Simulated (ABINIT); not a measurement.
# Quasiparticle gap of MgO (P6_3mc) in ABINIT, part 3 of 3

How does a plane-wave GW calculation on MgO (P6_3mc) run from the first input to the gap?

ABINIT 10.8.3; LDA and many-body steps on it, plane waves. Known limits of the many-body steps: not at the basis limit; coarse k mesh.

So far. Step 4 (Empty states on the mesh, 3×3×4 mesh, 186 bands): On this mesh the gap is 3.379 eV. Step 5 (Screening, 3×3×4 mesh, 178 bands, screening to 179.6 eV): Local fields lower ε∞ by 7 %. On a Γ-centred mesh this coarse the value itself is usually too large, while a short band sum pulls it down.

## Step 6: Self-energy, 3×3×4 mesh, 178 bands, screening to 179.6 eV

The self-energy is evaluated for the states that the input lists, and the levels follow from it, in one-shot runs by the linearised quasiparticle equation.

This step: G0W0 on LDA, plane waves, norm-conserving pseudopotentials.

Contents of run.abi:

```
acell 3*1.0 Angstrom
rprim 
  3.307786986490 0.000000000027 0.000000000000
  -1.653893493269 2.864627560595 0.000000000000
  0.000000000000 0.000000000000 4.982881670000
ntypat 2
znucl 12 8
natom 4
typat 1 1 2 2
xred 
  0.333333333333 0.666666666667 0.002159740000
  0.666666666667 0.333333333333 0.502159740000
  0.333333333333 0.666666666667 0.402440260000
  0.666666666667 0.333333333333 0.902440260000
pp_dirpath "pseudos"
pseudos "Mg.upf, O.upf"
ecut 38
ngkpt 3 3 4
nshiftk 1
shiftk 0 0 0
kptopt 1
chksymbreak 0
istwfk *1
occopt 1
irdwfk 1
optdriver 4
nband 178
gwcalctyp 0
ecutsigx 38
symsigma 1
nkptgw 9
kptgw 
  0.0000000000 0.0000000000 0.0000000000
  0.3333333333 0.0000000000 0.0000000000
  0.3333333333 0.3333333333 0.0000000000
  0.0000000000 0.0000000000 0.2500000000
  0.3333333333 0.0000000000 0.2500000000
  0.3333333333 0.3333333333 0.2500000000
  0.0000000000 0.0000000000 0.5000000000
  0.3333333333 0.0000000000 0.5000000000
  0.3333333333 0.3333333333 0.5000000000
bdgw 
  11 40
  11 40
  11 40
  11 40
  11 40
  11 40
  11 40
  11 40
  11 40
ecuteps 6.6
irdscr 1
ppmodel 1
indata_prefix "in"
outdata_prefix "out"
tmpdata_prefix "tmp"
```

Launch:

```sh
$ OMP_NUM_THREADS=1 mpirun -n 4 abinit run.abi > log
```

Numbers of over 12 decimals in the logs are rounded to 6 here.

Log:

```text
.Version 10.8.3 of ABINIT. v10.8.2 released Aug 2026.

 Symmetries : space group P6_3 m c (#186); Bravais hP (primitive hexag.)
[... echo of the input left out ...]
== DATASET  1 ==================================================================
-   mpi_nproc: 4, omp_nthreads: 1 (-1 if OMP is not activated)

--- !DatasetInfo
iteration_state: {dtset: 1, }
dimensions: {natom: 4, nkpt: 9, mband: 178, nsppol: 1, nspinor: 1, nspden: 1, mpw: 3588, }
cutoff_energies: {ecut:  38.0, pawecutdg:  -1.0, }
electrons: {nelect:   3.20000000E+01, charge:   0.00000000E+00, occopt:   1.00000000E+00, tsmear:   1.00000000E-02, }

 SIGMA: Calculation of the GW corrections

 Based on a program developped by R.W. Godby, V. Olevano, G. Onida, and L. Reining.
 Incorporated in ABINIT by V. Olevano, G.-M. Rignanese, and M. Torrent.
.Using double precision arithmetic ; gwpc =  8

[... cell and pseudopotentials left out ...]
--------------------------------------------------------------------------------

 ==== K-mesh for the wavefunctions ====
 Number of points in the irreducible wedge :     9
[... list of points left out ...]
 Together with 12 symmetry operations and time-reversal symmetry
 yields    36 points in the full Brillouin Zone.

 ==== Q-mesh for screening function ====
 Number of points in the irreducible wedge :     9
[... list of points left out ...]
 Together with 12 symmetry operations and time-reversal symmetry
 yields    36 points in the full Brillouin Zone.

 vcoul_init : cutoff-mode = AUXILIARY_FUNCTION
 q-points for optical limit:   1
     1)      0.000010    0.000020    0.000030
 setmesh: FFT mesh size selected  =    32x   32x   54
          total number of points  =        55296

 Number of electrons calculated from density =   32.0000; Expected =   32.0000
 average of density, n =  0.100431
 r_s =    1.3346
 omega_plasma =   30.5696 [eV]

 === KS Band Gaps ===
  >>>> For spin  1
   Minimum direct gap =   3.3793 [eV], located at k-point      :   0.0000  0.0000  0.0000
   Fundamental gap    =   3.3793 [eV], Top of valence bands at :   0.0000  0.0000  0.0000
                                       Bottom of conduction at :   0.0000  0.0000  0.0000
 SIGMA fundamental parameters:
 PLASMON POLE MODEL  1
 number of plane-waves for SigmaX                 3549
 number of plane-waves for SigmaC and W            263
 number of plane-waves for wavefunctions          3549
 number of bands                                   178
 number of independent spin polarizations            1
 number of spinorial components                      1
 number of k-points in IBZ                           9
 number of q-points in IBZ                           9
 number of symmetry operations                      12
 number of k-points in BZ                           36
 number of q-points in BZ                           36
 number of frequencies for dSigma/dE                 9
 frequency step for dSigma/dE [eV]                0.25
 number of omega for Sigma on real axis              0
 max omega for Sigma on real axis  [eV]           0.00
 zcut for avoiding poles [eV]                     0.10

 EPSILON^-1 parameters (SCR file):
 dimension of the eps^-1 matrix on file            263
 dimension of the eps^-1 matrix used               263
 number of plane-waves for wavefunctions          3549
 number of bands                                   178
 number of q-points in IBZ                           9
 number of frequencies                               2
 number of real frequencies                          1
 number of imag frequencies                          1

 matrix elements of self-energy operator (all in [eV])

 Perturbative Calculation

--- !SelfEnergy_ee
iteration_state: {dtset: 1, }
kpoint     : [   0.000,    0.000,    0.000, ]
spin       : 1
KS_gap     :    3.379
QP_gap     :    5.603
Delta_QP_KS:    2.223
data: !SigmaeeData |
     Band     E0 <VxcDFT>   SigX SigC(E0)      Z dSigC/dE  Sig(E)    E-E0       E
       11  -1.340 -15.516 -21.244   3.846   0.786  -0.273 -16.995  -1.479  -2.819
       12   1.196 -18.859 -24.402   3.989   0.790  -0.265 -20.088  -1.229  -0.033
       13   1.196 -18.859 -24.402   3.989   0.790  -0.265 -20.088  -1.229  -0.033
       14   1.542 -19.106 -24.535   3.936   0.791  -0.264 -20.288  -1.182   0.360
       15   1.542 -19.106 -24.535   3.936   0.791  -0.264 -20.288  -1.182   0.360
       16   1.988 -19.452 -24.498   3.727   0.793  -0.260 -20.499  -1.047   0.941
       17   5.367 -11.255  -6.887  -2.994   0.856  -0.168 -10.079   1.177   6.544
       18  10.323 -11.129  -5.519  -3.775   0.856  -0.169  -9.559   1.571  11.894
       19  12.149 -13.658  -7.627  -3.866   0.827  -0.210 -11.868   1.790  13.939
       20  15.862  -9.970  -3.718  -4.180   0.853  -0.172  -8.202   1.767  17.629
[...]
--- !SelfEnergy_ee
iteration_state: {dtset: 1, }
kpoint     : [   0.333,    0.000,    0.000, ]
spin       : 1
KS_gap     :    6.836
QP_gap     :    9.454
Delta_QP_KS:    2.618
data: !SigmaeeData |
     Band     E0 <VxcDFT>   SigX SigC(E0)      Z dSigC/dE  Sig(E)    E-E0       E
[...]
--- !SelfEnergy_ee
iteration_state: {dtset: 1, }
kpoint     : [   0.333,    0.333,    0.000, ]
spin       : 1
KS_gap     :    9.354
QP_gap     :   12.190
Delta_QP_KS:    2.836
data: !SigmaeeData |
     Band     E0 <VxcDFT>   SigX SigC(E0)      Z dSigC/dE  Sig(E)    E-E0       E
[...]
--- !SelfEnergy_ee
iteration_state: {dtset: 1, }
kpoint     : [   0.000,    0.000,    0.250, ]
spin       : 1
KS_gap     :    4.768
QP_gap     :    7.200
Delta_QP_KS:    2.433
data: !SigmaeeData |
     Band     E0 <VxcDFT>   SigX SigC(E0)      Z dSigC/dE  Sig(E)    E-E0       E
[...]
--- !SelfEnergy_ee
iteration_state: {dtset: 1, }
kpoint     : [   0.333,    0.000,    0.250, ]
spin       : 1
KS_gap     :    6.928
QP_gap     :    9.532
Delta_QP_KS:    2.605
data: !SigmaeeData |
     Band     E0 <VxcDFT>   SigX SigC(E0)      Z dSigC/dE  Sig(E)    E-E0       E
[...]
--- !SelfEnergy_ee
iteration_state: {dtset: 1, }
kpoint     : [   0.333,    0.333,    0.250, ]
spin       : 1
KS_gap     :    8.914
QP_gap     :   11.670
Delta_QP_KS:    2.756
data: !SigmaeeData |
     Band     E0 <VxcDFT>   SigX SigC(E0)      Z dSigC/dE  Sig(E)    E-E0       E
[...]
--- !SelfEnergy_ee
iteration_state: {dtset: 1, }
kpoint     : [   0.000,    0.000,    0.500, ]
spin       : 1
KS_gap     :    6.495
QP_gap     :    9.131
Delta_QP_KS:    2.637
data: !SigmaeeData |
     Band     E0 <VxcDFT>   SigX SigC(E0)      Z dSigC/dE  Sig(E)    E-E0       E
[...]
--- !SelfEnergy_ee
iteration_state: {dtset: 1, }
kpoint     : [   0.333,    0.000,    0.500, ]
spin       : 1
KS_gap     :    7.848
QP_gap     :   10.518
Delta_QP_KS:    2.669
data: !SigmaeeData |
     Band     E0 <VxcDFT>   SigX SigC(E0)      Z dSigC/dE  Sig(E)    E-E0       E
[...]
--- !SelfEnergy_ee
iteration_state: {dtset: 1, }
kpoint     : [   0.333,    0.333,    0.500, ]
spin       : 1
KS_gap     :    8.702
QP_gap     :   11.356
Delta_QP_KS:    2.654
data: !SigmaeeData |
     Band     E0 <VxcDFT>   SigX SigC(E0)      Z dSigC/dE  Sig(E)    E-E0       E
[...]
36  32.340 -10.920  -3.291  -6.202   0.986  -0.014  -9.512   1.408  33.748
       37  32.978 -11.771  -3.872  -5.434   0.824  -0.213  -9.739   2.032  35.010
       38  32.978 -11.771  -3.872  -5.434   0.824  -0.213  -9.739   2.032  35.010
       39  34.023 -10.525  -2.798  -5.895   0.701  -0.426  -9.239   1.286  35.309
       40  34.023 -10.525  -2.798  -5.895   0.701  -0.426  -9.239   1.286  35.309

 New Fermi energy :        1.375417E-01 Ha ,    3.742700E+00 eV

 === QP Band Gaps ===
  >>>> For spin  1
   Minimum direct gap =   5.6026 [eV], located at k-point      :   0.0000  0.0000  0.0000
   Fundamental gap    =   5.6026 [eV], Top of valence bands at :   0.0000  0.0000  0.0000
                                       Bottom of conduction at :   0.0000  0.0000  0.0000

== END DATASET(S) ==============================================================
================================================================================

 -outvars: echo values of variables after computation  --------
           etotal      0.0000000000E+00
            nband         178
             nkpt           9
          spgroup         186
 [... the other variables as echoed above ...]

 Calculation completed.
```

Wall time 10 min (4 MPI ranks of Arm Neoverse V1, shared host); peak memory 1.6 GiB.

This step gave:

| Item | Value |
| --- | --- |
| G0W0 gap on the mesh | 5.603 eV |
| starting gap on the mesh | 3.379 eV |
| k of the valence top | 0, 0, 0 |
| k of the conduction bottom | 0, 0, 0 |
| Z at the valence top | 0.793 |
| Z at the conduction bottom | 0.856 |
| least direct G0W0 gap on the computed points | 5.603 eV |

The gap on the mesh goes from 3.38 eV to 5.60 eV, a correction of +2.22 eV.

Limits: finite bands, cutoff and mesh; coarse k mesh. v1 is the top filled band, c1 the lowest empty one. The levels before and after the correction (eV, zero at the valence-band top of each column):

|  | conduction bottom | valence top |
| --- | --- | --- |
| Kohn-Sham | 3.38 | 0.00 |
| G0W0 | 5.60 | 0.00 |

```csv
,level,energy (eV)
Kohn-Sham,Γ v4,-0.792
Kohn-Sham,Γ v3-v2,-0.446
Kohn-Sham,Γ v1,0.000
Kohn-Sham,Γ c1,3.379
Kohn-Sham,Γ c2,8.335
Kohn-Sham,Γ c3,10.161
Kohn-Sham,Γ c4,13.874
G0W0,Γ v4,-0.974
G0W0,Γ v3-v2,-0.581
G0W0,Γ v1,0.000
G0W0,Γ c1,5.603
G0W0,Γ c2,10.953
G0W0,Γ c3,12.998
G0W0,Γ c4,16.688
```

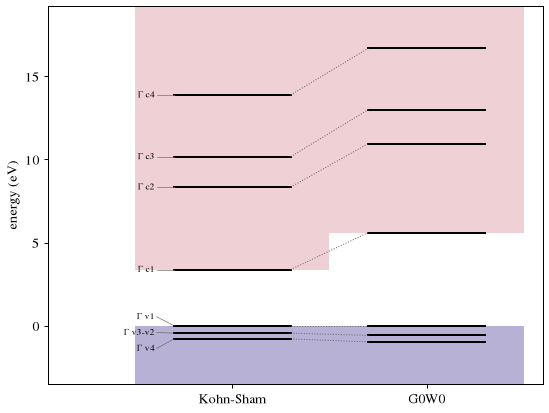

Levels before and after the correction. Shaded: valence and conduction bands.

## Step 7: Where the time went

Times are wall times on 4 MPI ranks of Arm Neoverse V1, shared host, good to a factor of about two.

```
                          step     time  share  memory (GiB)
                  ground state     19 s    2 %          0.31
bands along the symmetry lines     22 s    3 %          0.36
      empty states on the mesh  1.8 min   13 %           3.0
                     screening     63 s    8 %           1.1
                   self-energy   10 min   75 %           1.6
```

## Step 8: Outcome

```json
{
 "LDA gap": "3.38 eV, direct",
 "G0W0 gap on the mesh": "5.60 eV",
 "GW settings": "3×3×4 mesh, 178 bands, screening to 179.6 eV, Godby-Needs plasmon pole",
 "known limits": "not at the basis limit; coarse k mesh"
}
```

G0W0 moves the gap on the mesh from 3.38 eV to 5.60 eV (+2.22 eV), with Z of 0.79 and 0.86 at the edges. Local fields lower the RPA ε∞ on this mesh from 3.33 to 3.09; a Γ-centred mesh this coarse tends to raise both, most where the direct gap is narrow, while a short band sum lowers them. The dearest step here is «self-energy». Bands and cutoff are finite, so the gap is not at the basis limit. The miss can reach some tenths of an eV and take either sign; the mesh is an error of its own. The 3×3×4 mesh is coarse for this cell, which bears on the long-range parts of exchange and screening.

[Paths, hosts, dates, memory and timing lines, banners, echoed tables and standing remarks are left out of the program output.]

[Logs are printed without paths, hosts, clocks, repeated set-up lines and the standing remarks that a program may print on its own settings, such as how far it seeks lower states.]

[Runs of the session that timed out or met a known fault of the program may be left out.]

[Hosts, paths, dates, database ids (printed as entryN), source tags and the programs' standing remarks are cut or masked in the printed files.]

[G0W0 gaps are taken among the corrected bands and points alone; a level outside them can change the order at an edge.]

[Where the unnamed code stands beside ABINIT at settings called matched, ABINIT's density can come from a denser mesh and the files from another edition; pairs whose starting gaps differed by over 0.03 eV were left out, so agreement reads better than it is.]
